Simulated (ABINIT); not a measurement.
# A GW chain in ABINIT: AlAs (F-43m)

How does a plane-wave GW calculation on AlAs (F-43m) run from the first input to the gap?

Program: ABINIT 10.8.3. Level of theory: PBE and many-body steps on it, plane waves. Results are calculated unless marked as measured.

**Experimental background.**

- Gap 3.018 eV: lowest direct gap at Gamma; earlier measurement quoted from literature, technique not stated; 300 K; bulk crystal (pure AlAs, literature value used as model input) (quoted in “Simultaneous Measurement of Mid-Infrared Refractive Indices in Thin-Film Heterostructures: Methodology and Results for GaAs/AlGaAs”, 2023, arxiv:2301.08293).

Most raw output is cut from this account.

**1. Starting point**

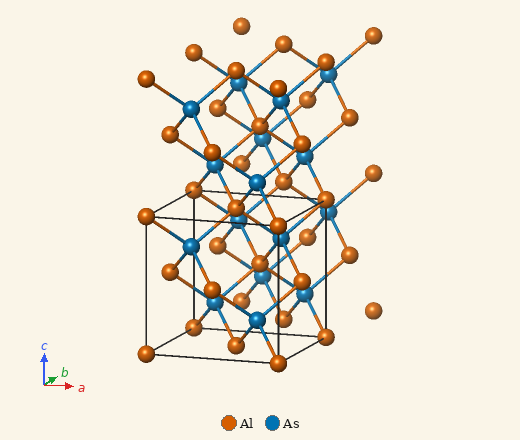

The starting structure, seen slightly off an axis (aluminium orange, arsenic blue). 1×2×2 cells are drawn. This picture shows the conventional cell, with its axes. Bonds to atoms that aren't drawn are left out. Some periodic images of atoms are drawn too.

Structure file:

```cif
data_structure
_symmetry_space_group_name_H-M 'F-43m'
_symmetry_Int_Tables_number 216
_cell_length_a 5.6608
_cell_length_b 5.6608
_cell_length_c 5.6608
_cell_angle_alpha 90.000
_cell_angle_beta 90.000
_cell_angle_gamma 90.000
_cell_volume 181.40
loop_
_atom_site_label
_atom_site_type_symbol
_atom_site_symmetry_multiplicity
_atom_site_Wyckoff_symbol
_atom_site_fract_x
_atom_site_fract_y
_atom_site_fract_z
_atom_site_occupancy
Al1 Al 4 a 0.00000 0.00000 0.00000 1
As1 As 4 d 0.25000 0.25000 0.75000 1
```

The cell and positions come from the Crystallography Open Database and are kept as given unless a step says otherwise.

**2. Ground state**

This step: ABINIT 10.8.3; DFT, PBE, plane waves, norm-conserving pseudopotentials.

The ground-state density comes first.

run.abi

```
acell 3*1.0 Angstrom
rprim 
  0.000000000000 2.830400000000 2.830400000000
  2.830400000000 0.000000000000 2.830400000000
  2.830400000000 2.830400000000 -0.000000000000
ntypat 2
znucl 13 33
natom 2
typat 1 2
xred 
  0.000000000000 0.000000000000 0.000000000000
  0.250000000000 0.250000000000 0.250000000000
pp_dirpath "pseudos"
pseudos "Al.upf, As.upf"
ecut 44
ngkpt 6 6 6
nshiftk 1
shiftk 0 0 0
kptopt 1
chksymbreak 0
nband 18
occopt 1
tolvrs 1e-10
nstep 60
prtwf 0
optforces 0
optstress 0
indata_prefix "in"
outdata_prefix "out"
tmpdata_prefix "tmp"
```

On the command line:

```console
OMP_NUM_THREADS=1 mpirun -n 8 abinit run.abi > log
```

The job ended after 7.7 s (8 MPI ranks of Arm Neoverse V2, shared host; peak memory 0.66 GiB).

Numbers from this step:

```yaml
total_energy: -8370.2986 eV
gap: 1.436 eV
k_of_the_valence_top: 0, 0, 0
k_of_the_conduction_bottom: 0.5, 0.5, 0
least_direct_gap: 2.044 eV
```

The gap is indirect, with the least direct gap 0.61 eV higher.

**3. Bands along the symmetry lines**

Levels along a band path, at the cheap level, show where the edges lie and whether the meshes to come will hold them.

run.abi

```
acell 3*1.0 Angstrom
rprim 
  0.000000000000 2.830400000000 2.830400000000
  2.830400000000 0.000000000000 2.830400000000
  2.830400000000 2.830400000000 -0.000000000000
ntypat 2
znucl 13 33
natom 2
typat 1 2
xred 
  0.000000000000 0.000000000000 0.000000000000
  0.250000000000 0.250000000000 0.250000000000
pp_dirpath "pseudos"
pseudos "Al.upf, As.upf"
ecut 44
iscf -2
irdden 1
kptopt 0
nkpt 50
kpt 
  0.00000000 0.00000000 0.00000000
  -0.06250000 -0.06250000 0.00000000
  -0.12500000 -0.12500000 0.00000000
  -0.18750000 -0.18750000 0.00000000
  -0.25000000 -0.25000000 0.00000000
  -0.31250000 -0.31250000 0.00000000
  -0.37500000 -0.37500000 0.00000000
  -0.43750000 -0.43750000 0.00000000
  -0.50000000 -0.50000000 0.00000000
  -0.48437500 -0.48437500 0.03125000
  -0.46875000 -0.46875000 0.06250000
  -0.45312500 -0.45312500 0.09375000
  -0.43750000 -0.43750000 0.12500000
  -0.42187500 -0.42187500 0.15625000
  -0.40625000 -0.40625000 0.18750000
  -0.39062500 -0.39062500 0.21875000
  -0.37500000 -0.37500000 0.25000000
  -0.37500000 0.00000000 0.37500000
  -0.32812500 0.00000000 0.32812500
  -0.28125000 0.00000000 0.28125000
  -0.23437500 0.00000000 0.23437500
  -0.18750000 0.00000000 0.18750000
  -0.14062500 0.00000000 0.14062500
  -0.09375000 0.00000000 0.09375000
  -0.04687500 0.00000000 0.04687500
  0.00000000 0.00000000 0.00000000
  0.00000000 0.00000000 0.06250000
  0.00000000 0.00000000 0.12500000
  0.00000000 0.00000000 0.18750000
  0.00000000 0.00000000 0.25000000
  0.00000000 0.00000000 0.31250000
  0.00000000 0.00000000 0.37500000
  0.00000000 0.00000000 0.43750000
  -0.00000000 -0.00000000 0.50000000
  -0.06250000 -0.03125000 0.46875000
  -0.12500000 -0.06250000 0.43750000
  -0.18750000 -0.09375000 0.40625000
  -0.25000000 -0.12500000 0.37500000
  -0.31250000 -0.15625000 0.34375000
  -0.37500000 -0.18750000 0.31250000
  -0.43750000 -0.21875000 0.28125000
  -0.50000000 -0.25000000 0.25000000
  -0.50000000 -0.28125000 0.21875000
  -0.50000000 -0.31250000 0.18750000
  -0.50000000 -0.34375000 0.15625000
  -0.50000000 -0.37500000 0.12500000
  -0.50000000 -0.40625000 0.09375000
  -0.50000000 -0.43750000 0.06250000
  -0.50000000 -0.46875000 0.03125000
  -0.50000000 -0.50000000 0.00000000
istwfk *1
nband 20
nbdbuf 2
tolwfr 1e-08
nstep 40
prtwf 0
prtvol 0
indata_prefix "in"
outdata_prefix "out"
tmpdata_prefix "tmp"
```

It took 12 s on 8 MPI ranks; peak memory 0.58 GiB; 93 s of CPU time.

This step gave:

| Item | Value |
| --- | --- |
| gap | 1.436 eV |
| k of the valence top | 0, 0, 0 |
| k of the conduction bottom | -0.5, -0.5, 0 |
| least direct gap | 2.044 eV |

The gap is 1.436 eV, as in the run before at this level.

The electronic bands at the labelled points (eV, zero at the top of the highest filled band):

```tsv
point	band 10	band 11	band 12	band 13	band 14	band 15	band 16	band 17
Γ	-11.87	0.00	0.00	0.00	2.04	4.29	4.29	4.29
X	-9.91	-5.43	-2.17	-2.17	1.44	2.30	10.32	10.32
U	-9.94	-5.17	-3.41	-1.80	2.24	4.98	8.18	8.33
jump to K	-9.94	-5.17	-3.41	-1.80	2.24	4.98	8.18	8.33
Γ	-11.87	0.00	0.00	0.00	2.04	4.29	4.29	4.29
L	-10.46	-5.57	-0.83	-0.83	2.14	4.69	4.69	7.76
W	-9.88	-5.08	-3.18	-2.82	4.33	5.65	5.71	6.07
X	-9.91	-5.43	-2.17	-2.17	1.44	2.30	10.32	10.32
```

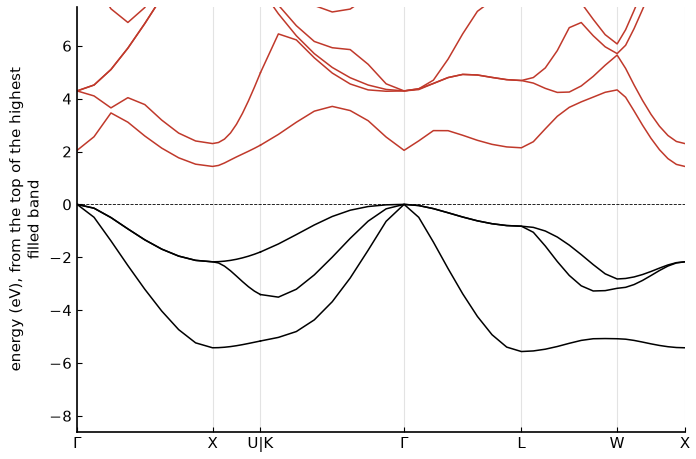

Electronic bands along the path; lines of filled and empty bands in two colours.

**4. Empty states on the mesh, 4×4×4 mesh, 94 bands**

The sums over transitions need many empty states on a uniform mesh; this step solves for them.

run.abi

```
acell 3*1.0 Angstrom
rprim 
  0.000000000000 2.830400000000 2.830400000000
  2.830400000000 0.000000000000 2.830400000000
  2.830400000000 2.830400000000 -0.000000000000
ntypat 2
znucl 13 33
natom 2
typat 1 2
xred 
  0.000000000000 0.000000000000 0.000000000000
  0.250000000000 0.250000000000 0.250000000000
pp_dirpath "pseudos"
pseudos "Al.upf, As.upf"
ecut 44
ngkpt 4 4 4
nshiftk 1
shiftk 0 0 0
kptopt 1
chksymbreak 0
iscf -2
irdden 1
istwfk *1
nband 94
nbdbuf 8
tolwfr 1e-09
nstep 60
prtvol 0
indata_prefix "in"
outdata_prefix "out"
tmpdata_prefix "tmp"
```

Wall time 13 s (8 MPI ranks); peak memory 0.6 GiB; 1.7 min of CPU time.

This step gave:

```yaml
gap: 1.436 eV
k_of_the_valence_top: 0, 0, 0
k_of_the_conduction_bottom: 0.5, 0.5, 0
least_direct_gap: 2.044 eV
k_points_computed: 8
lowest_point_of_the_top_converged_band_above_the_valence_top: 70.0661 eV
```

On this mesh the gap is 1.436 eV.

**5. Screening, 4×4×4 mesh, 86 bands, screening to 136.1 eV**

The RPA dielectric matrix is built and inverted for each q.

This step: RPA screening on PBE, plane waves, norm-conserving pseudopotentials.

run.abi: that of step 4 with these lines changed.

```diff
@@ -20,10 +20,11 @@
 chksymbreak 0
-iscf -2
-irdden 1
 istwfk *1
-nband 94
-nbdbuf 8
-tolwfr 1e-09
-nstep 60
-prtvol 0
+occopt 1
+irdwfk 1
+optdriver 3
+nband 86
+ecuteps 5
+inclvkb 2
+awtr 1
+symchi 1
 indata_prefix "in"
```

It took 13 s on 8 MPI ranks; peak memory 1.4 GiB.

This step gave:

```
ε∞ with local fields, on this mesh, along the program's q direction : 14.21
the same without local fields                                       : 15.95
plasma frequency                                                    : 28.12 eV
plane waves in the screening matrix                                 : 169
```

Local fields lower ε∞ by 11 %. On a Γ-centred mesh this coarse the value itself is usually too large, while a short band sum pulls it down.

**6. Self-energy, 4×4×4 mesh, 86 bands, screening to 136.1 eV**

The self-energy is evaluated for the states that the input lists, and the levels follow from it, in one-shot runs by the linearised quasiparticle equation.

This step: G0W0 on PBE, plane waves, norm-conserving pseudopotentials.

run.abi: that of step 5 with these lines changed.

```diff
@@ -23,8 +23,17 @@
 irdwfk 1
-optdriver 3
+optdriver 4
 nband 86
+gwcalctyp 0
+ecutsigx 44
+symsigma 1
+nkptgw 2
+kptgw 
+  0.0000000000 0.0000000000 0.0000000000
+  0.5000000000 0.5000000000 0.0000000000
+bdgw 
+  11 17
+  12 15
 ecuteps 5
-inclvkb 2
-awtr 1
-symchi 1
+irdscr 1
+ppmodel 1
 indata_prefix "in"
```

It took 4.4 s on 8 MPI ranks; peak memory 0.99 GiB.

Numbers from this step:

| Quantity | Value |
| --- | --- |
| G0W0 gap on the points computed | 1.863 eV |
| starting gap on the mesh | 1.436 eV |
| k of the valence top | 0, 0, 0 |
| k of the conduction bottom | 0.5, 0.5, 0 |
| Z at the valence top | 0.786 |
| Z at the conduction bottom | 0.803 |
| least direct G0W0 gap on the computed points | 2.769 eV |

The gap on the mesh goes from 1.44 eV to 1.86 eV, a correction of +0.43 eV.

Limits: finite bands, cutoff and mesh; no spin-orbit coupling; coarse k mesh. v1 is the top filled band, c1 the lowest empty one. The levels before and after the correction (eV, zero at the valence-band top of each column):

```tsv
	conduction bottom	valence top
Kohn-Sham	1.44	0.00
G0W0	1.86	0.00
```

```tsv
	level	energy (eV)
Kohn-Sham	Γ v3-v1	0.000
Kohn-Sham	Γ c1	2.044
Kohn-Sham	Γ c2-c4	4.293
Kohn-Sham	(0.5 0.5 0) v2-v1	-2.173
Kohn-Sham	(0.5 0.5 0) c1	1.436
Kohn-Sham	(0.5 0.5 0) c2	2.301
G0W0	Γ v3-v1	0.000
G0W0	Γ c1	2.769
G0W0	Γ c2-c4	4.903
G0W0	(0.5 0.5 0) v2-v1	-2.396
G0W0	(0.5 0.5 0) c1	1.863
G0W0	(0.5 0.5 0) c2	2.868
```

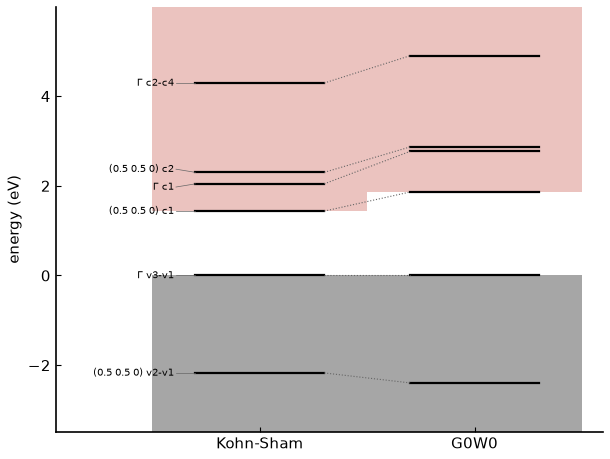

Levels before and after the correction. Shaded: valence and conduction bands.

**7. Where the time went**

Times are wall times on 8 MPI ranks of Arm Neoverse V2, shared host, good to a factor of about two.

```tsv
step	time	share	memory (GiB)
ground state	7.7 s	15 %	0.66
bands along the symmetry lines	12 s	23 %	0.58
empty states on the mesh	13 s	26 %	0.6
screening	13 s	26 %	1.4
self-energy	4.4 s	9 %	0.99
```

**8. What came out**

```yaml
pbe_gap: 1.44 eV, indirect
g0w0_gap_on_the_mesh: 1.86 eV
gw_settings: 4×4×4 mesh, 86 bands, screening to 136.1 eV, Godby-Needs plasmon pole
known_limits: not at the basis limit; no spin-orbit coupling; coarse k mesh
```

What this shows: G0W0 moves the gap on the mesh from 1.44 eV to 1.86 eV (+0.43 eV), with Z of 0.79 and 0.80 at the edges. Local fields lower the RPA ε∞ on this mesh from 15.95 to 14.21; a Γ-centred mesh this coarse tends to raise both, most where the direct gap is narrow, while a short band sum lowers them. Only 2 of the mesh's irreducible points were corrected, so a valley elsewhere could overtake. Against experiment, by G0W0@PBE: the direct gap of 2.77 eV lies −0.25 eV from the measured 3.018 eV (direct, 300 K, quoted 2023). An exciton line or allowed optical edge lies below the quasiparticle gap by the binding energy; a forbidden edge can push the onset above it. The calculation has static nuclei and no excitons; a measured gap holds zero-point and thermal motion, which mostly lowers it. Bands and cutoff are finite, so the gap is not at the basis limit. The miss can reach some tenths of an eV and take either sign; the mesh is an error of its own. In the G0W0 run levels were corrected at 2 k points alone, so a gap called «on the mesh» is the least over those, and an edge elsewhere would be missed. The 4×4×4 mesh is coarse for this cell, which bears on the long-range parts of exchange and screening. The many-body steps are scalar-relativistic: spin-orbit coupling is not in them.

[Paths, hosts, dates, memory and timing lines, banners, echoed tables and standing remarks are left out of the program output.]

[Logs are printed without paths, hosts, clocks, repeated set-up lines and the standing remarks that a program may print on its own settings, such as how far it seeks lower states.]

[Runs of the session that timed out or met a known fault of the program may be left out.]

[Hosts, paths, dates, database ids (printed as entryN), source tags and the programs' standing remarks are cut or masked in the printed files.]

[G0W0 gaps are taken among the corrected bands and points alone; a level outside them can change the order at an edge.]

[Where the unnamed code stands beside ABINIT at settings called matched, ABINIT's density can come from a denser mesh and the files from another edition; pairs whose starting gaps differed by over 0.03 eV were left out, so agreement reads better than it is.]
